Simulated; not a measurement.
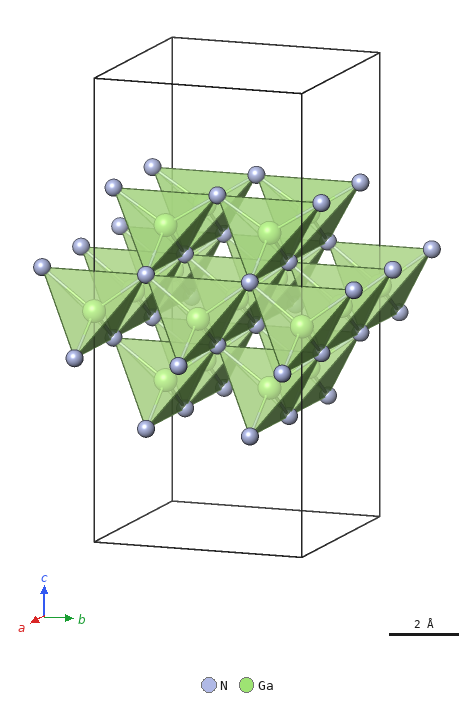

The structure as given in the input (polyhedral view of the 2 × 2 repeat of the cell, with the vacuum cut short, seen slightly off an axis; polyhedra are completed across the faces of the cell). An atom can appear more than once, as a periodic image.

**Geometry relaxation, with input and output: Ga$_{3}$N$_{4}$ (part 1 of 3)**

- system: Ga$_{3}$N$_{4}$ (slab, 7 atoms in the cell)
- method: DFT PBE, scalar-relativistic, plane waves, PAW, PAW set soft_1, spin-polarised

The structure derives from a Materials Project entry. The input holds or restrains some coordinates. Forces given for the steps count only the free coordinates. Figures and captions count atoms from 1; the log counts them from 0 in places.

Input file:
```yaml
crystal:
  lattice:
    - [3.2165072826, 0.0, 0.0]
    - [0.0, 3.2165072826, 0.0]
    - [0.0, 0.0, 21.2198072989]
  atoms:
    - { symbol: "N", position: [0.0, 0.5, 0.1885031256] }
    - { symbol: Ga, position: [0.5, 0.5, 0.2420948967] }
    - { symbol: "N", position: [0.5, 0.0, 0.2956866679] }
    - { symbol: Ga, position: [0.0, 0.0, 0.3470972838] }
    - { symbol: "N", position: [0.0, 0.5, 0.4029970651] }
    - { symbol: Ga, position: [0.5, 0.5, 0.458053514] }
    - { symbol: "N", position: [0.5, 1.0, 0.5048762038], spin: 3.0 }
basis:
  ecutwfc: 420
kpoints:
  mp_grid: { grid: [8, 8, 1] }
hamiltonian:
  xc: pbe
  pseudopotentials: { kind: paw, paw: { folder: soft_1 } }
scf:
  occupations: { method: gaussian, width: 0.05 }
output:
  forces: true
  eigenvalues: true
  populations: true
  write_density: true
  write_potential: true
  elf: true
  volumetric_format: npy
magnetization:
  spin_polarized: true
relax:
  adjacent_minimum: "off"
  f_tol: 0.025
  max_steps: 16
  constraints: [{ sites: [0, 1, 2, 3, 4, 5] }, { sites: [6], fix: xy }]
efield:
  axis: 3
  dipole_correction: true
  ramp_width: 0.04
```

Run as:
```bash
dft run input.yaml --threads 2 --pin off --max-ram 6144MiB --backend cpu --events-out ev --progress --plain --runs-dir out
```

Log:
```
Engine: dft, aarch64-unknown-linux-gnu
Pseudopotentials: kind: paw
Pseudopotential: N, paw, valence charge 5, recommended cutoff 420 eV (normal), [file]
Pseudopotential: Ga, paw, valence charge 13, recommended cutoff 420 eV (normal), [file]
Functional definition: PBE
  parameter kappa = 0.804
  parameter beta = 0.06672455060314922
  exchange = pbe_x(kappa = kappa, mu = beta*pi^2/3)
  correlation = pbe_c(beta = beta)
Crystal: 7 atoms, lattice volume = 219.538 Å³
Basis set: ecut = 420 eV, 4303 PW (Γ), exchange–correlation on 48×48×288 points (8 copies of the dense FFT grid, shifted against one another)
Bands: 38, of which v1, the nominal top of the filled ones, is band 30 counted from 1 (29 counted from 0)
Symmetry: 4 space group operations
k-points: 25 of 64
Non-local potential: N, projectors of the file, l = 0: 2, l = 1: 2, l = 2: 1
Non-local potential: Ga, projectors of the file, l = 0: 2, l = 1: 2, l = 2: 3, l = 3: 1
PAW form: soft (Blöchl's): semilocal exchange-correlation on the pseudo side does not see the compensation charge
PAW one-centre angular grid: N, 110 points (default); XC on 64 Gauss nodes
PAW one-centre angular grid: Ga, 590 points (default); XC on 64 Gauss nodes
Initial density: superposition of atomic densities (neutral atoms: chi_scale 0, normalization atom)
Starting moments: Σ|m| = 3 μB on 1 of 7 sites
Initial wavefunctions: pseudopotential atomic-orbital guess
Functional: x = pbe(κ = 0.804, μ = 0.2195149727645171), c = pbe(β = 0.06672455060314922)
SCF iter   1: F=—  HF=-12884.882665 eV  |F-HF|=—  |Δ(HF+E_count)|=         —  Δρ=4.76e-2 (↑4.76e-2 ↓4.63e-2)  dr2=4.09e1  dr2_m=3.94e-1  M=2.351 μB ∫|m|=2.408 μB  β_m=0.30  ethr=3.10e-3  p=-0.000 e·Å  D=-1.95e-6 V/Å  ΔV_dip=0.00 eV  dr2_dipole=1.18e1  V_vac-E_F(+/−)=8.83/8.83 eV  ⟨swp⟩=7.8  Hψ=8643  notcnv=0  defer=1
efield: sawtooth ramp at fractional position 0.8267 (placed from the atoms, in the widest stretch of the axis that holds none; the zero of the levels goes with the place), width 0.0400; the density the first Hamiltonian is built on has a dipole p = -0.000 e·Å; the dipole correction subtracts the counter field D = -1.95e-6 V/Å, which shifts the + side's vacuum level by +0.00 eV against the − side's; the planar-averaged density in the ramp window peaks in size at 4.1e-6 e/Å³
preconditioner: auto → LDOS  [metal: Δε(μ)=0.024 eV  Ē_g=14.915 eV  σ=0.050 eV  W_gap=0.26  n_scr=42 (ndim 8)  ℏωp=19.2 eV  f_vac=0.563  D(μ)=1.78/eV (n_scr^D=8)]
spin=Collinear: LDOS preconditioning applied to the charge; magnetization (m = ρ↑ − ρ↓) channel mixes plain (no charge-response kernel on spin).
SCF iter   2: F=—  HF=-12880.365323 eV  |F-HF|=—  |Δ(HF+E_count)|=    4.52e0  Δρ=3.46e-2 (↑2.20e-2 ↓3.46e-2)  dr2=3.41e0  dr2_m=1.03e0  M=1.456 μB ∫|m|=1.652 μB  β_m=0.30  ethr=3.10e-3  p=0.135 e·Å  D=1.11e-1 V/Å  ΔV_dip=-2.36 eV  dr2_dipole=4.91e-1  V_vac-E_F(+/−)=6.87/9.23 eV  ⟨swp⟩=3.0  Hψ=4261  notcnv=0  defer=159  κ⁻¹=1.0e0(r=1)
SCF iter   3: F=—  HF=-12880.580764 eV  |F-HF|=—  |Δ(HF+E_count)|=   2.15e-1  Δρ=2.69e-2 (↑1.60e-2 ↓2.69e-2)  dr2=3.38e0  dr2_m=6.02e-1  M=1.431 μB ∫|m|=1.607 μB  β_m=0.30  ethr=3.10e-3  p=0.124 e·Å  D=1.02e-1 V/Å  ΔV_dip=-2.16 eV  dr2_dipole=9.39e-1  V_vac-E_F(+/−)=6.99/9.15 eV  ⟨swp⟩=2.2  Hψ=2429  notcnv=0  defer=138  κ⁻¹=1.8e-3(r=2)
SCF iter   4: F=—  HF=-12880.870825 eV  |F-HF|=—  |Δ(HF+E_count)|=   2.90e-1  Δρ=1.78e-2 (↑1.78e-2 ↓1.64e-2)  dr2=9.61e0  dr2_m=1.17e-1  M=2.098 μB ∫|m|=2.155 μB  β_m=1.00  ethr=3.10e-3  p=0.055 e·Å  D=4.57e-2 V/Å  ΔV_dip=-0.97 eV  dr2_dipole=4.15e0  V_vac-E_F(+/−)=7.78/8.75 eV  ⟨swp⟩=2.6  Hψ=2484  notcnv=0  defer=139  κ⁻¹=1.0e-3(r=3)
SCF iter   5: F=—  HF=-12880.537260 eV  |F-HF|=—  |Δ(HF+E_count)|=   3.34e-1  Δρ=9.61e-3 (↑9.61e-3 ↓5.18e-3)  dr2=7.77e-1  dr2_m=7.29e-2  M=1.865 μB ∫|m|=1.961 μB  β_m=0.30  ethr=3.10e-3  p=0.111 e·Å  D=9.18e-2 V/Å  ΔV_dip=-1.95 eV  dr2_dipole=3.24e-1  V_vac-E_F(+/−)=6.70/8.64 eV  ⟨swp⟩=2.2  Hψ=2906  notcnv=0  defer=160  κ⁻¹=9.1e-4(r=4)
SCF iter   6: F=—  HF=-12880.589683 eV  |F-HF|=—  |Δ(HF+E_count)|=   5.24e-2  Δρ=1.10e-2 (↑6.43e-3 ↓1.10e-2)  dr2=6.73e-1  dr2_m=1.40e-1  M=1.622 μB ∫|m|=1.748 μB  β_m=1.20  ethr=1.32e-3  p=0.122 e·Å  D=1.00e-1 V/Å  ΔV_dip=-2.13 eV  dr2_dipole=3.34e-1  V_vac-E_F(+/−)=6.46/8.59 eV  ⟨swp⟩=1.7  Hψ=1906  notcnv=0  defer=160
Mixer restart at iter 6: flushing history
spin-set hold released at iteration 6 (site moments contracting): the magnetisation degrees of freedom join the quasi-Newton model from the next iteration; the mixer history was flushed
SCF iter   7: F=—  HF=-12880.811158 eV  |F-HF|=—  |Δ(HF+E_count)|=   2.21e-1  Δρ=1.98e-2 (↑3.99e-3 ↓1.98e-2)  dr2=1.10e1  dr2_m=1.38e-1  M=1.530 μB ∫|m|=1.681 μB  β_m=0.65  ethr=1.14e-3  p=0.117 e·Å  D=9.66e-2 V/Å  ΔV_dip=-2.05 eV  dr2_dipole=5.40e0  V_vac-E_F(+/−)=6.57/8.62 eV  ⟨swp⟩=2.0  Hψ=2214  notcnv=0  defer=152  recentre
density mixer auto → msr1: a metal under ldos (density of states about μ 1.25 of a free-electron gas's, 42 screened modes)
SCF iter   8: F=—  HF=-12880.714206 eV  |F-HF|=—  |Δ(HF+E_count)|=   9.70e-2  Δρ=1.56e-2 (↑3.28e-3 ↓1.56e-2)  dr2=4.73e0  dr2_m=1.40e-1  M=1.482 μB ∫|m|=1.622 μB  β_m=0.82  ethr=1.14e-3  p=0.115 e·Å  D=9.44e-2 V/Å  ΔV_dip=-2.00 eV  dr2_dipole=2.31e0  V_vac-E_F(+/−)=6.52/8.53 eV  ⟨swp⟩=1.7  Hψ=2291  notcnv=0  defer=150
SCF iter   9: F=—  HF=-12880.729141 eV  |F-HF|=—  |Δ(HF+E_count)|=   1.49e-2  Δρ=1.37e-2 (↑2.09e-3 ↓1.37e-2)  dr2=4.28e0  dr2_m=9.10e-2  M=1.649 μB ∫|m|=1.767 μB  β_m=0.91  ethr=1.14e-3  p=0.102 e·Å  D=8.39e-2 V/Å  ΔV_dip=-1.78 eV  dr2_dipole=2.10e0  V_vac-E_F(+/−)=6.69/8.47 eV  ⟨swp⟩=1.8  Hψ=1889  notcnv=0  defer=147
SCF iter  10: F=—  HF=-12880.752805 eV  |F-HF|=—  |Δ(HF+E_count)|=   2.37e-2  Δρ=6.64e-3 (↑5.96e-3 ↓6.64e-3)  dr2=4.93e-1  dr2_m=3.35e-2  M=2.250 μB ∫|m|=2.349 μB  β_m=0.77  ethr=1.14e-3  p=0.069 e·Å  D=5.70e-2 V/Å  ΔV_dip=-1.21 eV  dr2_dipole=2.18e-1  V_vac-E_F(+/−)=6.92/8.14 eV  ⟨swp⟩=2.2  Hψ=2255  notcnv=0  defer=153
SCF iter  11: F=—  HF=-12880.755181 eV  |F-HF|=—  |Δ(HF+E_count)|=   2.38e-3  Δρ=5.83e-3 (↑2.25e-3 ↓5.83e-3)  dr2=2.75e-1  dr2_m=1.48e-2  M=2.317 μB ∫|m|=2.454 μB  β_m=0.78  ethr=8.35e-4  p=0.048 e·Å  D=3.92e-2 V/Å  ΔV_dip=-0.83 eV  dr2_dipole=1.22e-1  V_vac-E_F(+/−)=6.98/7.81 eV  ⟨swp⟩=2.2  Hψ=2583  notcnv=0  defer=149
SCF iter  12: F=—  HF=-12880.755745 eV  |F-HF|=—  |Δ(HF+E_count)|=   5.64e-4  Δρ=1.98e-3 (↑1.87e-3 ↓1.98e-3)  dr2=1.19e-2  dr2_m=6.50e-3  M=2.406 μB ∫|m|=2.527 μB  β_m=0.89  ethr=4.67e-4  p=0.045 e·Å  D=3.72e-2 V/Å  ΔV_dip=-0.79 eV  dr2_dipole=5.01e-3  V_vac-E_F(+/−)=7.01/7.80 eV  ⟨swp⟩=2.1  Hψ=2373  notcnv=0  defer=148
SCF iter  13: F=—  HF=-12880.769271 eV  |F-HF|=—  |Δ(HF+E_count)|=   1.35e-2  Δρ=3.07e-3 (↑3.07e-3 ↓2.24e-3)  dr2=4.73e-2  dr2_m=1.16e-2  M=2.489 μB ∫|m|=2.597 μB  β_m=0.89  ethr=2.02e-5  p=0.045 e·Å  D=3.68e-2 V/Å  ΔV_dip=-0.78 eV  dr2_dipole=1.97e-2  V_vac-E_F(+/−)=7.02/7.80 eV  ⟨swp⟩=2.6  Hψ=3613  notcnv=0  defer=151
SCF iter  14: F=—  HF=-12880.816845 eV  |F-HF|=—  |Δ(HF+E_count)|=   4.76e-2  Δρ=7.17e-3 (↑7.17e-3 ↓5.10e-3)  dr2=1.31e-1  dr2_m=7.06e-2  M=2.846 μB ∫|m|=2.954 μB  β_m=0.45  ethr=2.02e-5  p=0.039 e·Å  D=3.22e-2 V/Å  ΔV_dip=-0.68 eV  dr2_dipole=5.45e-2  V_vac-E_F(+/−)=7.00/7.68 eV  ⟨swp⟩=2.7  Hψ=3624  notcnv=0  defer=151  recentre
SCF iter  15: F=-12880.908576 eV  HF=-12880.851130 eV  |F-HF|=5.74e-2  |Δ(HF+E_count)|=   3.43e-2  Δρ=8.58e-3 (↑8.58e-3 ↓5.93e-3)  dr2=1.57e-2  dr2_m=1.01e-1  M=2.993 μB ∫|m|=3.106 μB  β_m=0.38  ethr=2.02e-5  p=0.041 e·Å  D=3.38e-2 V/Å  ΔV_dip=-0.72 eV  dr2_dipole=9.01e-7  V_vac-E_F(+/−)=6.95/7.66 eV  ⟨swp⟩=2.0  Hψ=3751  notcnv=0  defer=151
SCF iter  16: F=-12880.335884 eV  HF=-12880.957417 eV  |F-HF|=6.22e-1  |Δ(HF+E_count)|=   1.06e-1  Δρ=4.73e-3 (↑6.87e-4 ↓4.73e-3)  dr2=4.32e-1  dr2_m=1.10e-2  M=3.000 μB ∫|m|=3.145 μB  β_m=0.97  ethr=2.02e-5  p=0.031 e·Å  D=2.58e-2 V/Å  ΔV_dip=-0.55 eV  dr2_dipole=2.11e-1  V_vac-E_F(+/−)=6.90/7.45 eV  ⟨swp⟩=3.0  Hψ=3903  notcnv=0  defer=155  recentre
SCF iter  17: F=-12880.897837 eV  HF=-12880.857897 eV  |F-HF|=3.99e-2  |Δ(HF+E_count)|=   9.95e-2  Δρ=8.48e-3 (↑8.48e-3 ↓5.29e-3)  dr2=2.83e-2  dr2_m=9.31e-2  M=3.000 μB ∫|m|=3.113 μB  β_m=0.99  ethr=2.02e-5  p=0.038 e·Å  D=3.14e-2 V/Å  ΔV_dip=-0.67 eV  dr2_dipole=3.20e-3  V_vac-E_F(+/−)=6.99/7.65 eV  ⟨swp⟩=2.9  Hψ=4091  notcnv=0  defer=153
SCF iter  18: F=-12880.784359 eV  HF=-12880.816943 eV  |F-HF|=3.26e-2  |Δ(HF+E_count)|=   4.10e-2  Δρ=7.22e-3 (↑7.22e-3 ↓4.16e-3)  dr2=5.99e-2  dr2_m=6.35e-2  M=2.872 μB ∫|m|=2.982 μB  β_m=0.99  ethr=2.02e-5  p=0.038 e·Å  D=3.15e-2 V/Å  ΔV_dip=-0.67 eV  dr2_dipole=2.10e-2  V_vac-E_F(+/−)=7.02/7.69 eV  ⟨swp⟩=2.0  Hψ=3409  notcnv=0  defer=152  recentre
SCF iter  19: F=-12880.889774 eV  HF=-12880.876827 eV  |F-HF|=1.29e-2  |Δ(HF+E_count)|=   5.99e-2  Δρ=6.12e-3 (↑6.12e-3 ↓5.34e-3)  dr2=3.62e-2  dr2_m=6.24e-2  M=3.000 μB ∫|m|=3.127 μB  β_m=0.99  ethr=2.02e-5  p=0.030 e·Å  D=2.45e-2 V/Å  ΔV_dip=-0.52 eV  dr2_dipole=9.14e-3  V_vac-E_F(+/−)=7.00/7.52 eV  ⟨swp⟩=2.3  Hψ=3042  notcnv=0  defer=152
SCF iter  20: F=-12880.918114 eV  HF=-12880.913611 eV  |F-HF|=4.50e-3  |Δ(HF+E_count)|=   3.68e-2  Δρ=4.27e-3 (↑4.17e-3 ↓4.27e-3)  dr2=2.54e-2  dr2_m=3.28e-2  M=3.000 μB ∫|m|=3.136 μB  β_m=0.39  ethr=2.02e-5  p=0.025 e·Å  D=2.07e-2 V/Å  ΔV_dip=-0.44 eV  dr2_dipole=6.33e-3  V_vac-E_F(+/−)=7.00/7.44 eV  ⟨swp⟩=2.0  Hψ=3490  notcnv=0  defer=151
SCF iter  21: F=-12880.920969 eV  HF=-12880.946638 eV  |F-HF|=2.57e-2  |Δ(HF+E_count)|=   3.30e-2  Δρ=1.85e-3 (↑1.76e-3 ↓1.85e-3)  dr2=2.31e-2  dr2_m=5.03e-3  M=3.000 μB ∫|m|=3.143 μB  β_m=0.78  ethr=2.02e-5  p=0.021 e·Å  D=1.75e-2 V/Å  ΔV_dip=-0.37 eV  dr2_dipole=8.71e-3  V_vac-E_F(+/−)=7.02/7.39 eV  ⟨swp⟩=2.4  Hψ=3426  notcnv=0  defer=151
SCF iter  22: F=-12880.934216 eV  HF=-12880.949354 eV  |F-HF|=1.51e-2  |Δ(HF+E_count)|=   2.72e-3  Δρ=1.21e-3 (↑1.21e-3 ↓1.09e-3)  dr2=1.26e-2  dr2_m=2.03e-3  M=3.000 μB ∫|m|=3.143 μB  β_m=0.81  ethr=2.02e-5  p=0.022 e·Å  D=1.79e-2 V/Å  ΔV_dip=-0.38 eV  dr2_dipole=5.10e-3  V_vac-E_F(+/−)=7.01/7.39 eV  ⟨swp⟩=2.3  Hψ=2926  notcnv=0  defer=152
SCF iter  23: F=-12880.950190 eV  HF=-12880.950451 eV  |F-HF|=2.61e-4  |Δ(HF+E_count)|=   1.10e-3  Δρ=6.26e-4 (↑5.76e-4 ↓6.26e-4)  dr2=8.88e-4  dr2_m=6.06e-4  M=3.000 μB ∫|m|=3.144 μB  β_m=0.73  ethr=2.02e-5  p=0.022 e·Å  D=1.81e-2 V/Å  ΔV_dip=-0.38 eV  dr2_dipole=1.97e-4  V_vac-E_F(+/−)=6.99/7.38 eV  ⟨swp⟩=1.1  Hψ=1764  notcnv=0  defer=152
SCF iter  24: F=-12880.951130 eV  HF=-12880.951135 eV  |F-HF|=4.70e-6  |Δ(HF+E_count)|=   6.84e-4  Δρ=1.86e-4 (↑1.86e-4 ↓1.30e-4)  dr2=4.63e-5  dr2_m=4.60e-5  M=3.000 μB ∫|m|=3.145 μB  β_m=0.75  ethr=1.51e-6  p=0.021 e·Å  D=1.77e-2 V/Å  ΔV_dip=-0.38 eV  dr2_dipole=9.33e-6  V_vac-E_F(+/−)=6.99/7.37 eV  ⟨swp⟩=2.0  Hψ=3192  notcnv=0  defer=150
SCF iter  25: F=-12880.951149 eV  HF=-12880.951125 eV  |F-HF|=2.41e-5  |Δ(HF+E_count)|=   9.81e-6  Δρ=1.81e-4 (↑1.81e-4 ↓1.38e-4)  dr2=2.33e-5  dr2_m=4.82e-5  M=3.000 μB ∫|m|=3.145 μB  β_m=0.72  ethr=7.84e-8  p=0.021 e·Å  D=1.74e-2 V/Å  ΔV_dip=-0.37 eV  dr2_dipole=2.13e-6  V_vac-E_F(+/−)=6.99/7.36 eV  ⟨swp⟩=2.0  Hψ=3083  notcnv=0  defer=149
SCF iter  26: F=-12880.951160 eV  HF=-12880.951171 eV  |F-HF|=1.12e-5  |Δ(HF+E_count)|=   4.62e-5  Δρ=3.34e-5 (↑1.23e-5 ↓3.34e-5)  dr2=1.01e-5  dr2_m=6.16e-7  M=3.000 μB ∫|m|=3.146 μB  ethr=2.65e-8  p=0.020 e·Å  D=1.68e-2 V/Å  ΔV_dip=-0.36 eV  dr2_dipole=3.72e-6  V_vac-E_F(+/−)=6.99/7.35 eV  ⟨swp⟩=21.2  Hψ=21698  notcnv=0
at 3 of the mixer's solves, the last at iteration 20, it left a direction of its history that read negative out of its fit and stepped the other way along it
SCF 1 converged in 26 iterations: F = -12880.951160 eV  dr2 = 1.01e-5
  greatest PAW one-centre occupation: 0.996 electrons in one spin orbital (limit 2), on the Ga atom at site 5 (counted from 0), in its partial waves of l = 2
```

Timing: a run of the PBE relaxation behind this (7 atoms in its input) took 1.9 min of wall time on 2 threads of Arm Neoverse V1, with a peak memory of 0.64 GiB. The host was shared with other jobs. The program was a development build.
